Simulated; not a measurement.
## SiO2: single-point calculation

System: SiO2 (P3₁21, 9 atoms in the cell).
Method: DFT LDA, scalar-relativistic, plane waves, PAW, PAW set soft_1, no spin polarisation.

The structure derives from an entry of the Crystallography Open Database. Figures and captions count atoms from 1; the log counts them from 0 in places.

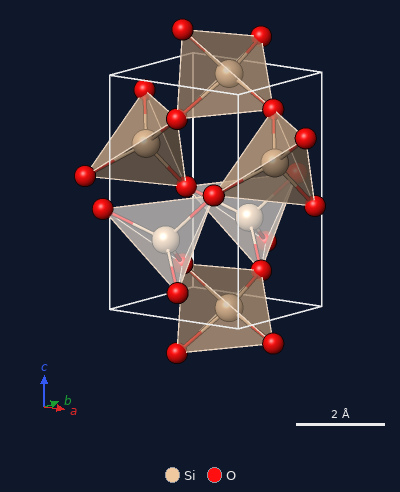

*The structure (polyhedral view of the cell of the calculation, seen slightly off an axis; polyhedra are completed across the faces of the cell).*

**The input**
```yaml
crystal:
  lattice:
    - [4.8649246827, 0.0, 0.0]
    - [-2.4324623414, 4.2131483627, 0.0]
    - [0.0, 0.0, 5.3638530568]
  atoms:
    - { symbol: Si, position: [0.4367414797, 0.0, 0.3333333333] }
    - { symbol: Si, position: [0.0, 0.4367414797, 0.6666666667] }
    - { symbol: Si, position: [0.5632585203, 0.5632585203, 0.0] }
    - { symbol: O, position: [0.3921804312, 0.2698683824, 0.2018021055] }
    - { symbol: O, position: [0.7301316176, 0.1223120488, 0.5351354388] }
    - { symbol: O, position: [0.8776879512, 0.6078195688, 0.8684687722] }
    - { symbol: O, position: [0.2698683824, 0.3921804312, 0.7981978945] }
    - { symbol: O, position: [0.1223120488, 0.7301316176, 0.4648645612] }
    - { symbol: O, position: [0.6078195688, 0.8776879512, 0.1315312278] }
basis:
  ecutwfc: 520.0
kpoints:
  mp_grid: { grid: [6, 6, 4] }
hamiltonian:
  xc: lda
  pseudopotentials: { kind: paw, paw: { folder: soft_1 } }
scf:
  occupations: { method: gaussian, width: 0.05 }
output:
  forces: true
  stress: true
  eigenvalues: true
  write_density: true
  write_potential: true
  elf: true
  volumetric_format: npy
```

Hardware: 2 threads of Arm Neoverse N1, 98 GiB of memory available, shared host.

Command:
```bash
dft run input.yaml --threads 2 --pin off --max-ram 4096MiB --backend cpu --events-out ev --progress --plain --runs-dir out
```

**Log**
```
Warning: [file] the record states the generating functional pbe (its physics header spells it `PBE`), which answers neither for hamiltonian.xc's functional nor for the lda family's — results may be inconsistent (PPs are generated against a specific XC)
Warning: [file] the record states the generating functional pbe (its physics header spells it `PBE`), which answers neither for hamiltonian.xc's functional nor for the lda family's — results may be inconsistent (PPs are generated against a specific XC)
Engine: dft, aarch64-unknown-linux-gnu
Pseudopotentials: kind: paw
Pseudopotential: Si, paw, valence charge 4, recommended cutoff 420 eV (normal), [file]
Pseudopotential: O, paw, valence charge 6, recommended cutoff 420 eV (normal), [file]
Functional definition: SPW92
  exchange = slater_x
  correlation = pw_c
Crystal: 9 atoms, lattice volume = 109.941 Å³
Basis set: ecut = 520 eV, 2953 PW (Γ)
Bands: 33, of which v1, the nominal top of the filled ones, is band 24 counted from 1 (23 counted from 0)
Symmetry: 6 space group operations
Space group: P3121 (ITA 152), of the structure as read, at distance tolerance 4.8e-5 Å
k-points: 24 of 144 (time reversal used)
Non-local potential: Si, projectors of the file, l = 0: 2, l = 1: 2, l = 2: 1
Non-local potential: O, projectors of the file, l = 0: 2, l = 1: 2, l = 2: 1
PAW form: soft (Blöchl's): semilocal exchange-correlation on the pseudo side does not see the compensation charge
PAW frozen core: Si, regenerated for the run's functional, and the local potential with it (the file was generated under x = pbe(κ = 0.804, μ = 0.2195149727645171), c = pbe(β = 0.06672455060314922))
PAW frozen core: O, regenerated for the run's functional, and the local potential with it (the file was generated under x = pbe(κ = 0.804, μ = 0.2195149727645171), c = pbe(β = 0.06672455060314922))
PAW one-centre angular grid: Si, 110 points (default); XC on 64 Gauss nodes
PAW one-centre angular grid: O, 110 points (default); XC on 64 Gauss nodes
Initial density: superposition of atomic densities (chi_scale 0.1, normalization cell, long waves kept (reshape's long-wave potential 0.02 eV rms))
Initial wavefunctions: pseudopotential atomic-orbital guess
Functional: x = slater, c = lda
SCF iter   1: F=—  HF=-5172.131856 eV  |F-HF|=—  |Δ(HF+E_count)|=         —  Δρ=1.26e-1  dr2=1.57e1  ethr=3.10e-3  ⟨swp⟩=6.7  Hψ=4065  notcnv=0  defer=9
preconditioner: auto → Resta (q_TF=auto, 2.376 Å⁻¹)  ε∞=2.9  [insulator: Δε(μ)=6.810 eV  Ē_g=17.626 eV  σ=0.050 eV  W_gap=1.00  n_scr=22 (ndim 8)  ℏωp=24.5 eV  f_vac=0.002  D(μ)=0.00/eV (n_scr^D=0)  ε∞_Penn≈2.9]
SCF iter   2: F=—  HF=-5167.745276 eV  |F-HF|=—  |Δ(HF+E_count)|=    4.39e0  Δρ=4.38e-2  dr2=8.64e-1  ethr=3.10e-3  ⟨swp⟩=3.2  Hψ=1903  notcnv=0  defer=54
SCF iter   3: F=—  HF=-5167.559226 eV  |F-HF|=—  |Δ(HF+E_count)|=   1.86e-1  Δρ=2.09e-2  dr2=2.70e-1  ethr=1.80e-3  ⟨swp⟩=2.0  Hψ=900  notcnv=0  defer=54
SCF iter   4: F=—  HF=-5167.497971 eV  |F-HF|=—  |Δ(HF+E_count)|=   6.13e-2  Δρ=1.46e-3  dr2=1.54e-3  ethr=5.63e-4  ⟨swp⟩=3.1  Hψ=1469  notcnv=0  defer=54
SCF iter   5: F=—  HF=-5167.498850 eV  |F-HF|=—  |Δ(HF+E_count)|=   8.79e-4  Δρ=2.28e-4  dr2=9.99e-5  ethr=3.20e-6  ⟨swp⟩=2.2  Hψ=1119  notcnv=0  defer=54
SCF iter   6: F=—  HF=-5167.498871 eV  |F-HF|=—  |Δ(HF+E_count)|=   2.13e-5  Δρ=6.49e-5  dr2=6.78e-6  ethr=2.08e-7  ⟨swp⟩=2.5  Hψ=1321  notcnv=0  defer=54
SCF iter   7: F=—  HF=-5167.498872 eV  |F-HF|=—  |Δ(HF+E_count)|=   5.68e-7  Δρ=8.97e-6  dr2=1.12e-7  ethr=1.41e-8  ⟨swp⟩=2.5  Hψ=1371  notcnv=0  defer=54
SCF iter   8: F=-5167.498872 eV  HF=-5167.498872 eV  |F-HF|=6.00e-10  |Δ(HF+E_count)|=   5.07e-8  Δρ=1.63e-6  dr2=3.32e-9  ethr=2.08e-10  ⟨swp⟩=18.8  Hψ=6705  notcnv=0
SCF 1 converged in 8 iterations: F = -5167.498872 eV  dr2 = 3.32e-9
  greatest PAW one-centre occupation: 0.856 electrons in one spin orbital (limit 2), on the O atom at site 8 (counted from 0), in its partial waves of l = 0
```

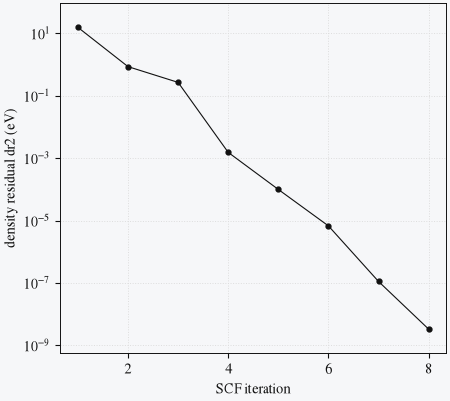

*Convergence of the self-consistent field: density residual dr2 against the SCF iteration.*

The residual falls at every step.

```
SCF converged after 8 iterations
Free energy (F): -5167.498872 eV
Harris-Foulkes:  -5167.498872 eV  (|F-HF|=6.00e-10)
Internal energy: -5167.498872 eV  (E = F + TS)
E sigma→0 (E₀):  -5167.498872 eV
Fermi energy:    5.272179 eV
--- Per-component energies (eV) ---
  E_band       = -200.914590
  E_kinetic    = 1157.249389
  E_local      = -2819.296301  (includes V_loc(G=0)·N_el)
  E_nonlocal   = 396.743081
  E_hartree    = 1018.230079
  E_xc         = -592.324803
  E_vxc        = -690.069442  (∫ρ·V_xc dr)
  E_paw        = -2373.002450  (= ΣΔE_a)
  E_vpaw       = -282.003873  (= ΣTr[D̂ρ^β])
  E_aug_tail   = 0.001370  (compensation charges beyond the density's cutoff)
  E_ewald      = -1955.933757
  E_core_change = 0.834521  (= ΣΔE_core)
  E_smearing   = -0.000000  (= −TS)
  E_closure    = 0.000000  (closes the sum)
  Σ components = -5167.498872   (vs F -5167.498872, Δ=0.00e0)
--- Forces (eV/Å), atoms counted from 1 ---
  atom   1  Si     1.75986348     0.00000000    -0.00000000
  atom   2  Si    -0.87993174     1.52408648     0.00000000
  atom   3  Si    -0.87993174    -1.52408648    -0.00000000
  atom   4  O      0.62907864     0.24793149     0.76986164
  atom   5  O     -0.52925429     0.42083234     0.76986164
  atom   6  O     -0.09982435    -0.66876383     0.76986164
  atom   7  O     -0.09982435     0.66876383    -0.76986164
  atom   8  O      0.62907864    -0.24793149    -0.76986164
  atom   9  O     -0.52925429    -0.42083234    -0.76986164
  max |Σ_I F_I| component: 3.89e-16 eV/Å
--- Stress (GPa, compression-positive) ---
       -4.109115      -0.000000       0.000000
       -0.000000      -4.109115      -0.000000
        0.000000      -0.000000       0.795985
  P = ⅓ Tr σ = -2.4741 GPa (-24.741 kbar)
--- Band table (eV; the first three rows and the last of 24) ---
  k-point 0: bands = ["-16.6399", "-15.0328", "-15.0328", "-14.4090", "-14.4090", "-14.1424", "-5.6337", "-5.6337", "-3.2973", "-2.7203", "-2.4177", "-2.4177", "-0.4170", "-0.2907", "-0.2907", "-0.1733", "0.9533", "0.9533", "1.3334", "1.3334", "1.4441", "1.9967", "2.3178", "2.3178", "7.9579", "11.0118", "11.0118", "12.5008", "12.5008", "13.0825", "13.1040", "13.8699", "13.8699"]
  k-point 1: bands = ["-16.5114", "-15.6162", "-14.5767", "-14.4289", "-14.3386", "-14.1722", "-6.4485", "-4.5714", "-3.3159", "-2.9012", "-2.8740", "-1.8806", "-0.4001", "-0.3880", "-0.0866", "0.0549", "0.5437", "1.0851", "1.1054", "1.1173", "1.2728", "2.1231", "2.2769", "2.5264", "8.5506", "10.4993", "11.4774", "12.3228", "12.4516", "12.7596", "13.2474", "13.4445", "13.9468"]
  k-point 2: bands = ["-16.1478", "-16.1478", "-14.4916", "-14.3375", "-14.2485", "-14.2485", "-6.7561", "-3.6137", "-3.6137", "-3.1355", "-3.1355", "-1.5744", "-0.2433", "-0.2433", "-0.0897", "0.1688", "0.1688", "0.8619", "0.8619", "1.1429", "1.1577", "2.3735", "2.4011", "2.4011", "9.7288", "9.7288", "11.5015", "12.3021", "12.3021", "12.6262", "13.2487", "13.2487", "13.7154"]
  k-point 23: bands = ["-16.0281", "-15.3323", "-15.3323", "-14.4751", "-14.4751", "-14.2877", "-5.0641", "-5.0641", "-4.2388", "-2.4600", "-2.4600", "-2.3634", "-0.6250", "-0.4201", "-0.4201", "0.5438", "0.6359", "0.6359", "1.5975", "1.5975", "1.6216", "1.7258", "2.1140", "2.1140", "10.9469", "11.3350", "11.3350", "11.9615", "12.3229", "12.3229", "13.0983", "13.0983", "13.9631"]
```

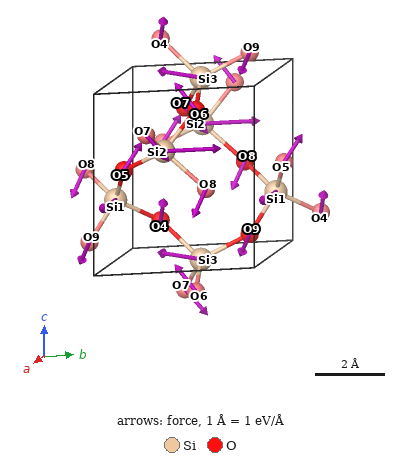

*Forces on the atoms as pink arrows (ball-and-stick view of the cell of the calculation, seen slightly off an axis; neighbours outside the cell are drawn fainter; atoms are numbered from 1 in the order of the input).*

The largest act on all 3 Si atoms (1.76 eV/Å); all 6 O atoms (1.02 eV/Å). The geometry is not a stationary point of this energy.

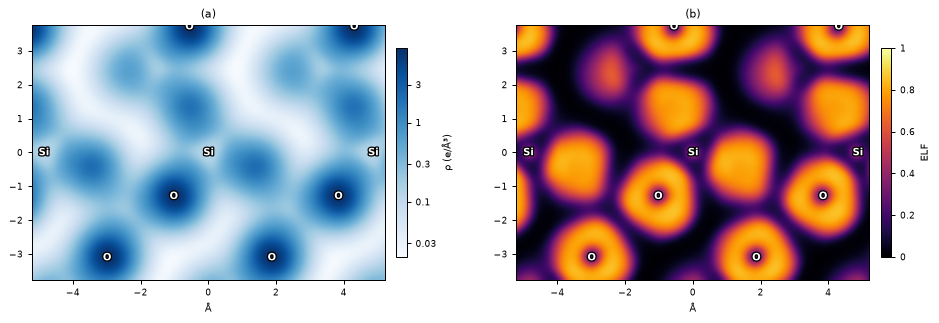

*(a) valence pseudo-density; (b) electron localisation function on the (101) plane of the conventional cell.*

Atoms in the plane: Si and O. Away from the nuclei the density in this plane falls to 0.02 e/Å³ at its lowest. The fields are those of the smooth PAW valence density.

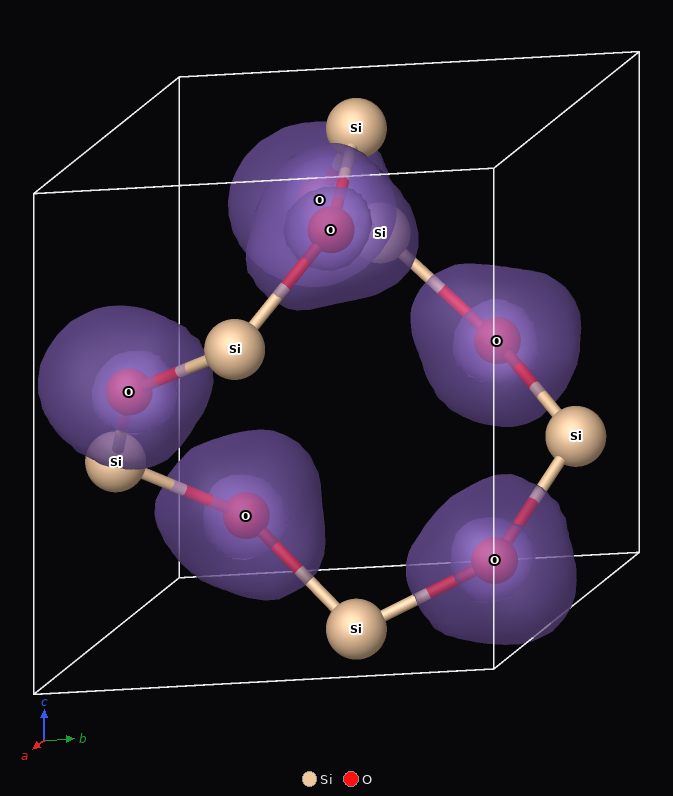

*Isosurface of the electron localisation function at 0.75 (purple), seen slightly off an axis. Only the valence region is drawn (cores and ρ < 0.01 e/Å³ removed). Sticks mark near contacts. The outline is the cell set on symmetry axes.*

Along the contacts the grid gives the following. Si–O (1.65 Å): the ELF peaks at about 0.85 between the atoms (a polar covalent bond).

**Key numbers**

- outcome: converged
- space group (tolerance 0.01 Å): P3₁21 (152)
- electrons treated: 48
- free energy: −5167.4989 eV
- Fermi energy: 5.272 eV
- gap on the k-point mesh: 5.37 eV
- pressure: −2.47 GPa
- largest force (length of the vector): 1.760 eV/Å
- wall time: 14 s (CPU time 27 s)
- peak memory: 0.37 GiB

**Remarks**

Warnings of the run: the PAW datasets were made with another functional.
